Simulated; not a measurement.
# CH5AlBN: single points with varied inputs, part 2 of 2

Gaussian basis; the settings change from run to run. The steps go on from the part before.

## 9. wB97M-V/aug-cc-pVDZ

Set apart from the defaults: multiplicity 3, restricted open-shell orbitals.

File in.yaml:

```yaml
crystal:
  periodic: [false, false, false]
  atoms:
    - {symbol: C, position_ang: [-0.550725, 1.343527, -1.181361]}
    - {symbol: Al, position_ang: [0.053361, -0.311071, -0.351804]}
    - {symbol: B, position_ang: [0.668531, -1.896370, 0.691966]}
    - {symbol: N, position_ang: [0.401825, -0.707327, 1.385044]}
    - {symbol: H, position_ang: [-0.694277, 1.242053, -2.258638]}
    - {symbol: H, position_ang: [-1.497930, 1.666349, -0.739348]}
    - {symbol: H, position_ang: [0.179196, 2.140200, -1.009146]}
    - {symbol: H, position_ang: [1.040519, -2.968524, 1.062763]}
    - {symbol: H, position_ang: [0.488099, -0.555137, 2.383425]}
basis:
  gaussian: {orbitals: aug-cc-pVDZ}
magnetization: {spin_polarized: false, initial_magnetization: 2}
hamiltonian: {xc: {name: wB97M-V}}
output: {forces: true}
```

Launch:

```bash
> dft run in.yaml --threads 2 --pin off --events-out ev --progress --plain --max-ram 4352MiB
```

What it wrote:

```text
Functional definition: wB97M-V
  name "wB97M-V"
  cite "Mardirossian & Head-Gordon, J. Chem. Phys. 144, 214110 (2016) doi:10.1063/1.4952647"
  cite "Becke, J. Chem. Phys. 107, 8554 (1997) doi:10.1063/1.475007"
  cite "Vydrov & Van Voorhis, J. Chem. Phys. 133, 244103 (2010) doi:10.1063/1.3521275"
  # Of w^i u^j: cxij and so on, Table III.
  parameter omega = 0.3/bohr
  parameter cx = 0.15
  parameter cx01 = 1.007
  parameter cx10 = 0.259
  parameter css00 = 0.443
  parameter css04 = -1.437
  parameter css10 = -4.535
  parameter css20 = -3.390
  parameter css43 = 4.278
  parameter cos00 = 1.000
  parameter cos10 = 1.358
  parameter cos20 = 2.924
  parameter cos21 = -8.812
  parameter cos60 = -1.390
  parameter cos61 = 9.142
  parameter b = 6.0
  parameter c = 0.01
  gx(w, u) = 1 - cx + cx01*u + cx10*w
  gss(w, u) = css00 + css04*u^4 + css10*w + css20*w^2 + css43*w^4*u^3
  gos(w, u) = cos00 + cos10*w + (cos20 + cos21*u)*w^2 + (cos60 + cos61*u)*w^6
  exchange = spin_sum(e_x_unif_sr(omega)*gx(b97_w, b97_u_x)) + cx*exact_x_sr(omega) + exact_x_lr(omega)
  correlation = spin_sum(e_c_pw_mod_same_spin*gss(b97_w, b97_u_same))
      + integral(e_c_pw_mod_opposite_spin*gos(b97_w_opposite, b97_u_opposite)) + vv10(b, c)
1388 factors; integrals over basis functions are off by at most 9.7e-4 eV
623 factors; integrals over basis functions are off by at most 7.3e-6 eV
mean field evaluation 1: about -9865.8577 eV, gradient 6.6e1 eV
mean field evaluation 2: about -9865.8677 eV, gradient 6.6e1 eV
mean field evaluation 4: about -9875.4963 eV, gradient 1.9e1 eV
mean field evaluation 8: about -9876.5946 eV, gradient 7.7e-1 eV
mean field evaluation 16: about -9876.6200 eV, gradient 1.4e-2 eV
mean field evaluation 32: about -9876.6200 eV, gradient 4.2e-5 eV
mean field -9876.61995610 eV, -362.9590887733 hartree, gradient 1.2e-5 eV, S^2 2.000000; 4 other end points of the search recorded, 0 dependent functions left out
the calculation of the forces begins
reference -9876.62007074 eV, -362.9590929861 hartree; 19, 17 occupied and 122, 124 virtual orbitals, 1388 factors
Total energy: -9876.62007074 eV, -362.9590929861 hartree
Atom 0 at    -0.550725     1.343527    -1.181361 Å, force     0.027600    -0.133158    -0.284827 eV/Å
Atom 1 at     0.053361    -0.311071    -0.351804 Å, force    -0.646137     1.649173    -1.033823 eV/Å
Atom 2 at     0.668531    -1.896370     0.691966 Å, force     0.518494    -0.793155     2.107272 eV/Å
Atom 3 at     0.401825    -0.707327     1.385044 Å, force     0.221572    -0.606623     0.275416 eV/Å
Atom 4 at    -0.694277     1.242053    -2.258638 Å, force    -0.041186     0.029805    -0.189253 eV/Å
Atom 5 at    -1.497930     1.666349    -0.739348 Å, force    -0.154941    -0.082047     0.093443 eV/Å
Atom 6 at     0.179196     2.140200    -1.009146 Å, force     0.179878     0.027395     0.034418 eV/Å
Atom 7 at     1.040519    -2.968524     1.062763 Å, force    -0.037847    -0.228671    -0.803476 eV/Å
Atom 8 at     0.488099    -0.555137     2.383425 Å, force    -0.067433     0.137280    -0.199170 eV/Å
Dipole moment:    -0.089876     0.322742     0.035638 e Å
```

Run time: 41 s. Hardware: 2 threads of Arm Neoverse V2, shared host; peak memory 0.76 GiB.

Largest force 2.311 eV/Å, dipole 1.62 D.

## 10. wB97X/aug-cc-pVTZ

Options: charge +1, multiplicity 2.

Changes to in.yaml since step 9:

```diff
@@ -13,5 +13,6 @@
 basis:
-  gaussian: {orbitals: aug-cc-pVDZ}
-magnetization: {spin_polarized: false, initial_magnetization: 2}
-hamiltonian: {xc: {name: wB97M-V}}
+  gaussian: {orbitals: aug-cc-pVTZ}
+total_charge: 1
+magnetization: {spin_polarized: true, initial_magnetization: 1}
+hamiltonian: {xc: {name: wB97X}}
 output: {forces: true}
```

The command is unchanged.

What it wrote:

```text
Functional definition: wB97X
  name "wB97X"
  cite "Chai & Head-Gordon, J. Chem. Phys. 128, 084106 (2008) doi:10.1063/1.2834918"
  cite "Becke, J. Chem. Phys. 107, 8554 (1997) doi:10.1063/1.475007"
  parameter omega = 0.3/bohr
  parameter cx = 0.157706
  parameter cx1 = 0.726479
  parameter cx2 = 1.04760
  parameter cx3 = -5.70635
  parameter cx4 = 13.2794
  parameter css1 = -4.33879
  parameter css2 = 18.2308
  parameter css3 = -31.7430
  parameter css4 = 17.2901
  parameter cos1 = 2.37031
  parameter cos2 = -11.3995
  parameter cos3 = 6.58405
  parameter cos4 = -3.78132
  # The coefficients of nought are those of the uniform gas.
  exchange = spin_sum(e_x_unif_sr(omega)*poly(b97_u_x, 1 - cx, cx1, cx2, cx3, cx4)) + cx*exact_x_sr(omega)
      + exact_x_lr(omega)
  correlation = spin_sum(e_c_pw_same_spin*poly(b97_u_same, 1, css1, css2, css3, css4))
      + integral(e_c_pw_opposite_spin*poly(b97_u_opposite, 1, cos1, cos2, cos3, cos4))
1309 factors; their error is unknown
544 factors; integrals over basis functions are off by at most 3.2e-5 eV
mean field evaluation 1: about -9857.8520 eV, gradient 6.4e1 eV
mean field evaluation 2: about -9853.9105 eV, gradient 6.7e1 eV
mean field evaluation 4: about -9874.2119 eV, gradient 3.3e0 eV
mean field evaluation 8: about -9874.2870 eV, gradient 1.8e-1 eV
mean field evaluation 16: about -9874.2740 eV, gradient 9.6e-4 eV
mean field -9874.27396583 eV, -362.8728752210 hartree, gradient 7.1e-5 eV, S^2 0.754766; 0 other end points of the search recorded, 0 dependent functions left out
the calculation of the forces begins
reference -9874.27392595 eV, -362.8728737555 hartree; 18, 17 occupied and 285, 286 virtual orbitals, 1309 factors
Total energy: -9874.27392595 eV, -362.8728737555 hartree
Atom 0 at    -0.550725     1.343527    -1.181361 Å, force     0.025841    -0.295655    -0.546680 eV/Å
Atom 1 at     0.053361    -0.311071    -0.351804 Å, force    -0.939759     3.100566    -0.040362 eV/Å
Atom 2 at     0.668531    -1.896370     0.691966 Å, force     0.587822    -0.170445     4.066775 eV/Å
Atom 3 at     0.401825    -0.707327     1.385044 Å, force     0.302270    -2.212807    -2.761931 eV/Å
Atom 4 at    -0.694277     1.242053    -2.258638 Å, force    -0.003003     0.056942     0.084838 eV/Å
Atom 5 at    -1.497930     1.666349    -0.739348 Å, force     0.064682    -0.270696     0.088508 eV/Å
Atom 6 at     0.179196     2.140200    -1.009146 Å, force     0.101978    -0.247840     0.073848 eV/Å
Atom 7 at     1.040519    -2.968524     1.062763 Å, force    -0.086977    -0.104695    -0.896922 eV/Å
Atom 8 at     0.488099    -0.555137     2.383425 Å, force    -0.052855     0.144630    -0.068075 eV/Å
Dipole moment:     0.072693    -0.257902    -0.035596 e Å
```

It took 31 s on 2 threads of Arm Neoverse V2, shared host; peak memory 1.4 GiB.

Largest force 4.113 eV/Å, ⟨S²⟩ 0.755.

## 11. All runs side by side

```tsv
level	charge	multiplicity	geometry	functions	energy (eV)	time
wB97M-V/cc-pVTZ-DK	0	1	shaken, point charge	194	-9890.601	9 s
r2SCAN/def2-TZVP	0	3	shaken	160	-9866.614	12 s
MP2/aug-pcseg-2	0	1	shaken	303	-9862.094	43 s
wB97X/def2-SVP	0	1	relaxed	85	-9876.275	3.1 s
B97/aug-cc-pVDZ	0	1	relaxed	141	-9880.263	26 s
BCCD(T)/6-31++G**	0	1	relaxed	110	-9859.948	6 s
B3LYP5/STO-3G	0	1	scaled	29	-9757.682	1.2 s
wB97M-V/aug-cc-pVDZ	0	3	relaxed	141	-9876.620	41 s
wB97X/aug-cc-pVTZ	1	2	relaxed	303	-9874.274	31 s
```

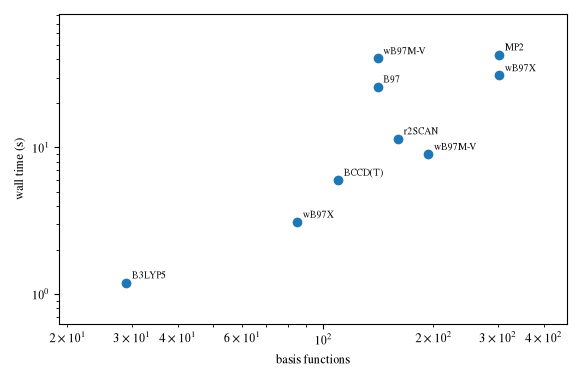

Wall time against the number of basis functions (shared host).

## 12. Outcome

What follows sums up all 2 parts.

| quantity | value |
| --- | --- |
| runs | 9 |
| quickest | B3LYP5/STO-3G, 1.2 s |
| slowest | MP2/aug-pcseg-2, 43 s |
| spread of total energies, same state and geometry | 20.3 eV |

Run time spans a factor of 36, from B3LYP5/STO-3G to MP2/aug-pcseg-2. The jobs differ in tasks and options as well as level. The totals spread over 20 eV; they can't be compared across methods or bases. At the PBE0-D4/def2-TZVP geometry and in the same state, runs without warnings or point charges leave forces up to 0.70 eV/Å (B97/aug-cc-pVDZ), against 4.6 eV/Å where the atoms were moved.
